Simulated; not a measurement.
# CO on a C(110) slab cut from the R-3m phase: a probe moved over the surface at fixed height, part 2 of 3

Aim: map the energy of CO on a C(110) slab cut from the R-3m phase (10 atoms of substrate and one adsorbate in a 1 × 1 cell) over two coordinates, and find its wells, ridges and stiffness.

DFT PBE+D3(BJ), scalar-relativistic, plane waves, PAW. The steps go on from the part before.

## 6. Grid point (0/4, 3/4) of the map's two axes

Contents of input.yaml:

```yaml
crystal:
  lattice:
    - [3.6473242347, 0.0, 0.0]
    - [-1.6658829406, 3.931015097, 0.0]
    - [0.0, 0.0, 23.5809581735]
  atoms:
    - { symbol: C, position: [0.500179934, 0.3333933113, 0.1696283913] }
    - { symbol: C, position: [0.499820066, 0.6666066887, 0.1696283913] }
    - { symbol: C, position: [0.500179934, 0.8333933113, 0.2218942371] }
    - { symbol: C, position: [0.499820066, 0.1666066887, 0.2218942371] }
    - { symbol: C, position: [0.5000212339, 0.3353169667, 0.2741412245] }
    - { symbol: C, position: [0.4999787661, 0.6646830333, 0.2741412245] }
    - { symbol: C, position: [0.5001286265, 0.8366480408, 0.3266192407] }
    - { symbol: C, position: [0.4998713735, 0.1633519592, 0.3266192407] }
    - { symbol: C, position: [0.4997623712, 0.3544335279, 0.3744953071] }
    - { symbol: C, position: [0.5002376288, 0.6455664721, 0.3744953071] }
    - { symbol: O, position: [0.4997623712, 1.1044335279, 0.5144387299] }
    - { symbol: C, position: [0.4997623712, 1.1044335279, 0.5632068924] }
basis:
  ecutwfc: 420
kpoints:
  mp_grid: { grid: [8, 7, 1] }
hamiltonian:
  xc: pbe
  pseudopotentials: { kind: paw, paw: { folder: soft_1 } }
  dispersion: d3bj
scf:
  occupations: { method: gaussian, width: 0.05 }
output:
  forces: true
  eigenvalues: true
  write_density: true
  write_potential: true
  elf: true
  volumetric_format: npy
efield:
  axis: 3
  dipole_correction: true
  ramp_width: 0.04
```

On the command line:

```bash
> dft run input.yaml --threads 1 --pin off --max-ram 3072MiB --backend cpu --events-out ev --progress --plain --runs-dir out
```

Output:

```text
Warning: RAYON_NUM_THREADS=1 ignored (pool sized by the plan → 1); use --threads N
Engine: dft, aarch64-unknown-linux-gnu
Pseudopotentials: kind: paw
Pseudopotential: C, paw, valence charge 4, recommended cutoff 420 eV (normal), <dir>
Pseudopotential: O, paw, valence charge 6, recommended cutoff 420 eV (normal), <dir>
Functional definition: PBE
  parameter kappa = 0.804
  parameter beta = 0.06672455060314922
  exchange = pbe_x(kappa = kappa, mu = beta*pi^2/3)
  correlation = pbe_c(beta = beta)
Crystal: 12 atoms, lattice volume = 338.096 Å³
Basis set: ecut = 420 eV, 6591 PW (Γ), exchange–correlation on 50×60×320 points (8 copies of the dense FFT grid, shifted against one another)
Bands: 37, of which v1, the nominal top of the filled ones, is band 25 counted from 1 (24 counted from 0)
Symmetry: 1 space group operations
Space group: P1 (ITA 1), of the structure as read, at distance tolerance 7.0e-5 Å
k-points: 29 of 56 (time reversal used)
Non-local potential: C, projectors of the file, l = 0: 2, l = 1: 2, l = 2: 1
Non-local potential: O, projectors of the file, l = 0: 2, l = 1: 2, l = 2: 1
PAW form: soft (Blöchl's): semilocal exchange-correlation on the pseudo side does not see the compensation charge
PAW one-centre angular grid: C, 110 points (default); XC on 64 Gauss nodes
PAW one-centre angular grid: O, 110 points (default); XC on 64 Gauss nodes
Initial wavefunctions: pseudopotential atomic-orbital guess
Functional: x = pbe(κ = 0.804, μ = 0.2195149727645171), c = pbe(β = 0.06672455060314922)
SCF iter   1: F=—  HF=-3324.176450 eV  |F-HF|=—  |Δ(HF+E_count)|=         —  Δρ=7.46e-2  dr2=1.72e1  ethr=3.10e-3  p=-0.000 e·Å  D=-7.54e-7 V/Å  ΔV_dip=0.00 eV  dr2_dipole=4.71e-3  V_vac-E_F(+/−)=8.32/8.32 eV  ⟨swp⟩=6.7  Hψ=5260  notcnv=0  defer=31
efield: sawtooth ramp at fractional position 0.8464 (placed from the atoms, in the widest stretch of the axis that holds none; the zero of the levels goes with the place), width 0.0400; the density the first Hamiltonian is built on has a dipole p = -0.000 e·Å; the dipole correction subtracts the counter field D = -7.54e-7 V/Å, which shifts the + side's vacuum level by +0.00 eV against the − side's; the planar-averaged density in the ramp window peaks in size at 9.4e-7 e/Å³
preconditioner: auto → LDOS  [metal: Δε(μ)=0.023 eV  Ē_g=13.465 eV  σ=0.050 eV  W_gap=0.25  n_scr=48 (ndim 8)  ℏωp=14.0 eV  f_vac=0.525  D(μ)=2.85/eV (n_scr^D=8)  β→1.0]
SCF iter   2: F=—  HF=-3321.384688 eV  |F-HF|=—  |Δ(HF+E_count)|=    2.79e0  Δρ=7.05e-2  dr2=1.77e1  ethr=3.10e-3  p=0.339 e·Å  D=1.82e-1 V/Å  ΔV_dip=-4.28 eV  dr2_dipole=5.68e-1  V_vac-E_F(+/−)=2.69/6.97 eV  ⟨swp⟩=4.3  Hψ=3323  notcnv=0  defer=141
SCF iter   3: F=—  HF=-3322.545325 eV  |F-HF|=—  |Δ(HF+E_count)|=    1.16e0  Δρ=8.10e-2  dr2=8.24e1  ethr=3.10e-3  p=-0.306 e·Å  D=-1.64e-1 V/Å  ΔV_dip=3.86 eV  dr2_dipole=4.05e1  V_vac-E_F(+/−)=10.00/6.14 eV  ⟨swp⟩=4.4  Hψ=3632  notcnv=0  defer=189  recentre
SCF iter   4: F=—  HF=-3317.781133 eV  |F-HF|=—  |Δ(HF+E_count)|=    4.76e0  Δρ=2.03e-2  dr2=1.19e0  ethr=3.10e-3  p=0.179 e·Å  D=9.56e-2 V/Å  ΔV_dip=-2.25 eV  dr2_dipole=6.62e-2  V_vac-E_F(+/−)=4.67/6.93 eV  ⟨swp⟩=3.3  Hψ=2837  notcnv=0  defer=151
SCF iter   5: F=—  HF=-3317.565277 eV  |F-HF|=—  |Δ(HF+E_count)|=   2.16e-1  Δρ=5.76e-3  dr2=1.28e-1  ethr=2.38e-3  p=0.134 e·Å  D=7.15e-2 V/Å  ΔV_dip=-1.69 eV  dr2_dipole=2.30e-2  V_vac-E_F(+/−)=5.10/6.79 eV  ⟨swp⟩=2.4  Hψ=2229  notcnv=0  defer=152
SCF iter   6: F=—  HF=-3317.560570 eV  |F-HF|=—  |Δ(HF+E_count)|=   4.71e-3  Δρ=1.63e-3  dr2=2.14e-2  ethr=2.56e-4  p=0.118 e·Å  D=6.30e-2 V/Å  ΔV_dip=-1.49 eV  dr2_dipole=1.23e-2  V_vac-E_F(+/−)=5.19/6.67 eV  ⟨swp⟩=2.0  Hψ=1640  notcnv=0  defer=155
SCF iter   7: F=—  HF=-3317.561451 eV  |F-HF|=—  |Δ(HF+E_count)|=   8.81e-4  Δρ=7.43e-4  dr2=1.24e-2  ethr=4.28e-5  p=0.110 e·Å  D=5.89e-2 V/Å  ΔV_dip=-1.39 eV  dr2_dipole=9.35e-3  V_vac-E_F(+/−)=5.23/6.62 eV  ⟨swp⟩=2.2  Hψ=1540  notcnv=0  defer=155
SCF iter   8: F=—  HF=-3317.560935 eV  |F-HF|=—  |Δ(HF+E_count)|=   5.16e-4  Δρ=6.25e-4  dr2=1.03e-2  ethr=2.49e-5  p=0.106 e·Å  D=5.69e-2 V/Å  ΔV_dip=-1.34 eV  dr2_dipole=7.76e-3  V_vac-E_F(+/−)=5.26/6.60 eV  ⟨swp⟩=1.1  Hψ=1125  notcnv=0  defer=154
SCF iter   9: F=—  HF=-3317.559758 eV  |F-HF|=—  |Δ(HF+E_count)|=   1.18e-3  Δρ=5.28e-4  dr2=7.48e-3  ethr=2.06e-5  p=0.099 e·Å  D=5.29e-2 V/Å  ΔV_dip=-1.25 eV  dr2_dipole=5.28e-3  V_vac-E_F(+/−)=5.32/6.57 eV  ⟨swp⟩=1.0  Hψ=918  notcnv=0  defer=154
SCF iter  10: F=—  HF=-3317.557996 eV  |F-HF|=—  |Δ(HF+E_count)|=   1.76e-3  Δρ=4.34e-4  dr2=4.44e-3  ethr=1.50e-5  p=0.088 e·Å  D=4.70e-2 V/Å  ΔV_dip=-1.11 eV  dr2_dipole=3.01e-3  V_vac-E_F(+/−)=5.45/6.56 eV  ⟨swp⟩=1.1  Hψ=922  notcnv=0  defer=154
SCF iter  11: F=—  HF=-3317.555537 eV  |F-HF|=—  |Δ(HF+E_count)|=   2.46e-3  Δρ=1.46e-4  dr2=9.87e-5  ethr=8.87e-6  p=0.051 e·Å  D=2.74e-2 V/Å  ΔV_dip=-0.65 eV  dr2_dipole=5.61e-6  V_vac-E_F(+/−)=5.88/6.53 eV  ⟨swp⟩=2.0  Hψ=1745  notcnv=0  defer=151
SCF iter  12: F=—  HF=-3317.555709 eV  |F-HF|=—  |Δ(HF+E_count)|=   1.72e-4  Δρ=5.20e-5  dr2=8.56e-6  ethr=1.97e-7  p=0.052 e·Å  D=2.80e-2 V/Å  ΔV_dip=-0.66 eV  dr2_dipole=9.30e-8  V_vac-E_F(+/−)=5.88/6.54 eV  ⟨swp⟩=2.0  Hψ=1471  notcnv=0  defer=151
SCF iter  13: F=—  HF=-3317.555713 eV  |F-HF|=—  |Δ(HF+E_count)|=   3.88e-6  Δρ=2.20e-5  dr2=2.96e-6  ethr=1.71e-8  p=0.053 e·Å  D=2.82e-2 V/Å  ΔV_dip=-0.66 eV  dr2_dipole=9.03e-8  V_vac-E_F(+/−)=5.88/6.54 eV  ⟨swp⟩=2.0  Hψ=1447  notcnv=0  defer=151
SCF iter  14: F=—  HF=-3317.555713 eV  |F-HF|=—  |Δ(HF+E_count)|=   1.65e-8  Δρ=1.39e-5  dr2=8.22e-7  ethr=5.93e-9  p=0.053 e·Å  D=2.82e-2 V/Å  ΔV_dip=-0.67 eV  dr2_dipole=1.79e-10  V_vac-E_F(+/−)=5.88/6.54 eV  ⟨swp⟩=2.0  Hψ=1463  notcnv=0  defer=151
SCF iter  15: F=—  HF=-3317.555713 eV  |F-HF|=—  |Δ(HF+E_count)|=   1.82e-7  Δρ=1.16e-5  dr2=5.87e-7  ethr=1.64e-9  p=0.053 e·Å  D=2.83e-2 V/Å  ΔV_dip=-0.67 eV  dr2_dipole=7.27e-8  V_vac-E_F(+/−)=5.88/6.54 eV  ⟨swp⟩=2.0  Hψ=1500  notcnv=0  defer=151
SCF iter  16: F=-3317.555713 eV  HF=-3317.555713 eV  |F-HF|=4.05e-8  |Δ(HF+E_count)|=   2.29e-8  Δρ=3.68e-6  dr2=9.38e-8  ethr=2.00e-10  p=0.053 e·Å  D=2.83e-2 V/Å  ΔV_dip=-0.67 eV  dr2_dipole=1.62e-8  V_vac-E_F(+/−)=5.88/6.54 eV  ⟨swp⟩=23.4  Hψ=10402  notcnv=0
SCF 1 converged in 16 iterations: F = -3317.555713 eV  dr2 = 9.38e-8
WARN: The output density's exchange-correlation potential varies sharply where the density is thin. Do not read a vacuum level from v_tot or v_xc, or from such a field of the output density. On a cell that repeats whose density bears no net charge and no dipole along the vacuum's axis use v_es (v_loc + v_h of the components); under efield.dipole_correction with no amplitude use v_es + v_field, which holds any external_charges[].barrier, or the levels of the report's work_function block, which leave it out; under a non-zero efield.amplitude the vacuum is tilted and has no level; on a cell that repeats and bears such a dipole with no correction it is tilted too, and efield.dipole_correction with no amplitude gives each side of its ramp a level where efield: is served; in a cell that repeats whose density bears a net charge (total_charge, or a fill off its count) it is curved and has none; of a slab under crystal.periodic whose density bears no net charge use v_es, which has a level on each side, short of where the two are joined; of another it falls or rises all the way out and has none; of a slab beside external_charges read slab_vacuum_level instead, which it has where they leave it neutral. The grid or the basis barely resolves most such structure, and the values can differ between equally converged runs; as a rule a tighter scf.convergence.dr2_threshold does not remove it. Where the density itself ripples (under the LDA too) a higher basis.ecutwfc lessens it. The files hold the spikes' plane waves up to the density's cutoff. Files: v_tot_of_output_density and the like, and their columns of v_z.tsv (output.write_potential); v_xc_of_output_density and the like, and their columns of v_comp_z.tsv (output.write_potential_components). Measured: with its Gaussian average of σ = 0.25 Å subtracted twice, the exchange-correlation potential is over 0.1 eV at 159 of the grid points where the equally averaged density (valence and model cores) is under 1e-3 e/Å³, and 0.497 eV at the most among them, at an averaged density of 9.5e-4 e/Å³. The input density's (outcome.potential() and, of a run that writes arrays, v_tot and v_xc) is over 0.1 eV, so measured, at 187 points of its own thin density, 0.497 eV at the most. See output.write_potential in the manual, Limitations
SCF converged after 16 iterations
Free energy (F): -3317.555713 eV
Harris-Foulkes:  -3317.555713 eV  (|F-HF|=4.05e-8)
Internal energy: -3317.552536 eV  (E = F + TS)
E sigma→0 (E₀):  -3317.554125 eV
Entropy (-TS):   -0.003177 eV (-0.265 meV/atom)
Fermi energy:    -2.148655 eV
Dipole field:    D = 0.028136 V/Å  (p = 0.052571 e·Å, saw-weighted, corrected)
Work function:   Φ+ = 5.8795 eV   Φ− = 6.5430 eV
Levels:          The Fermi level and band energies are counted from a zero that moves with the ramp; work functions are not
--- Per-component energies (eV) ---
  E_band       = -525.082063
  E_kinetic    = 1110.651878
  E_local      = -23689.364023  (includes V_loc(G=0)·N_el)
  E_nonlocal   = 315.649843
  E_hartree    = 11286.860996
  E_xc         = -574.977952
  E_vxc        = -709.436473  (∫ρ·V_xc dr)
  E_paw        = -1262.136563  (= ΣΔE_a)
  E_vpaw       = -127.677949  (= ΣTr[D̂ρ^β])
  E_aug_tail   = 0.000938  (compensation charges beyond the density's cutoff)
  E_efield     = 0.000740  (sawtooth field / dipole correction)
  E_vefield    = 1.359751  (∫n·V_field dr)
  E_ewald      = 9497.031211
  E_disp       = -1.269604  (pairwise vdW)
  E_smearing   = -0.003177  (= −TS)
  E_closure    = -0.000000  (closes the sum)
  Σ components = -3317.555713   (vs F -3317.555713, Δ=0.00e0)
--- Forces (eV/Å), atoms counted from 1 ---
  atom   1  C     -2.63394388     6.16215465     1.17501678
  atom   2  C      2.63397332    -6.16218228     1.17496820
  atom   3  C     -0.15886202     0.37878586    -1.17512537
  atom   4  C      0.15935063    -0.38001190    -1.17497327
  atom   5  C      0.00402258    -0.00099757     0.00314060
  atom   6  C     -0.00567950     0.00484134     0.00182651
  atom   7  C     -0.00124775     0.00098034    -0.00071631
  atom   8  C      0.00555738    -0.01079128     0.01034636
  atom   9  C     -0.01062665     0.02430679    -0.01658362
  atom  10  C      0.00418708    -0.00935022     0.01905139
  atom  11  O      0.00385550    -0.00923881     1.52117283
  atom  12  C     -0.00057016     0.00145418    -1.53777492
  max |Σ_I F_I| component: 3.49e-4 eV/Å
--- Band table (eV; the first three rows and the last of 29) ---
  k-point 0: bands = ["-25.9030", "-20.8686", "-19.0186", "-16.3068", "-15.4520", "-14.8513", "-13.9623", "-13.7208", "-11.0544", "-10.8624", "-10.8207", "-10.6580", "-8.4718", "-8.4489", "-8.2866", "-7.7385", "-7.2668", "-6.9376", "-6.1937", "-5.9752", "-4.1953", "-3.6086", "-3.5263", "-3.4752", "-1.5229", "-1.4622", "-0.8837", "-0.3959", "0.0905", "1.2809", "1.6355", "1.7338", "3.1611", "3.4265", "3.4478", "3.9799", "4.7467"]
  k-point 1: bands = ["-25.9017", "-20.7443", "-18.9022", "-16.6503", "-16.1356", "-15.0031", "-13.6077", "-12.9021", "-11.7479", "-11.0375", "-10.4747", "-9.8497", "-8.7219", "-8.4925", "-8.2906", "-7.6517", "-7.2583", "-6.8931", "-6.1499", "-5.9004", "-4.2784", "-4.2373", "-3.5532", "-3.4770", "-2.5697", "-1.1044", "-0.2812", "-0.1645", "0.3908", "1.0877", "1.6204", "1.6661", "3.3736", "3.6518", "3.6847", "4.1733", "4.9569"]
  k-point 2: bands = ["-25.8986", "-20.3747", "-18.5700", "-17.8202", "-16.2870", "-15.7111", "-12.8543", "-12.5325", "-11.6450", "-11.0214", "-9.7000", "-9.4516", "-8.8622", "-8.5832", "-8.2997", "-7.4819", "-7.3820", "-6.9452", "-6.0517", "-5.6789", "-5.2709", "-4.4014", "-3.9005", "-3.4158", "-3.1966", "-1.6642", "-0.8020", "0.7161", "1.0124", "1.4196", "1.5967", "2.0589", "3.9232", "4.2516", "4.4101", "4.4385", "4.7514"]
  k-point 28: bands = ["-25.8732", "-19.6159", "-18.8140", "-17.8270", "-17.0160", "-15.4405", "-13.2848", "-12.1494", "-10.9516", "-10.2768", "-9.9755", "-8.9205", "-8.7604", "-8.5273", "-8.4937", "-8.0945", "-8.0007", "-7.2487", "-6.8254", "-6.2297", "-5.7060", "-5.2245", "-4.2909", "-4.1739", "-3.0054", "-2.0713", "-1.1050", "0.3897", "0.6042", "1.1163", "1.6076", "3.2120", "4.0192", "5.5999", "5.7022", "6.1493", "6.5620"]
```

Run time: 65 s. Hardware: 1 thread of Arm Neoverse V1, shared host; peak memory 0.57 GiB.

Read from this run: work function 5.88 eV (top face), 6.54 eV (bottom face); dipole along +c 0.053 e·Å per cell.

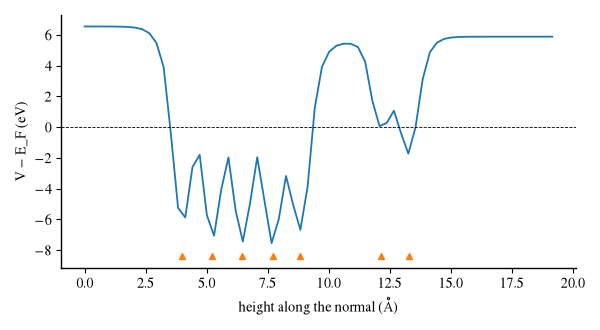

Plane-averaged electrostatic potential energy of an electron across the slab, counted from the Fermi level; triangles mark the atomic planes. The flat parts are the vacuum levels.

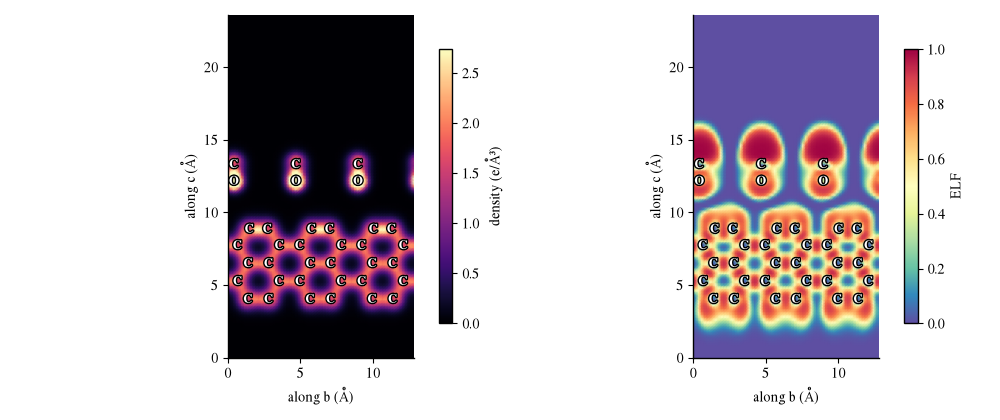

Density (left) and ELF (right) in a lattice plane of the grid's cell (edges 4.27 and 23.58 Å, at 0.500 of the third edge), which holds C and O. Only atoms in the plane are labelled; the density scale stops at 2.74 e/Å³. Both are smooth fields of the valence electrons: close to the nuclei they are not physical.

Maxima of ELF outside the ion cores: 1.00 beside C, off the lines to its neighbours, 0.9 Å from C; 0.93 on the C–C line, 0.6 Å from C; 0.91 beside O, off the lines to its neighbours, 0.5 Å from O.

(Continued in part 3 of 3.)
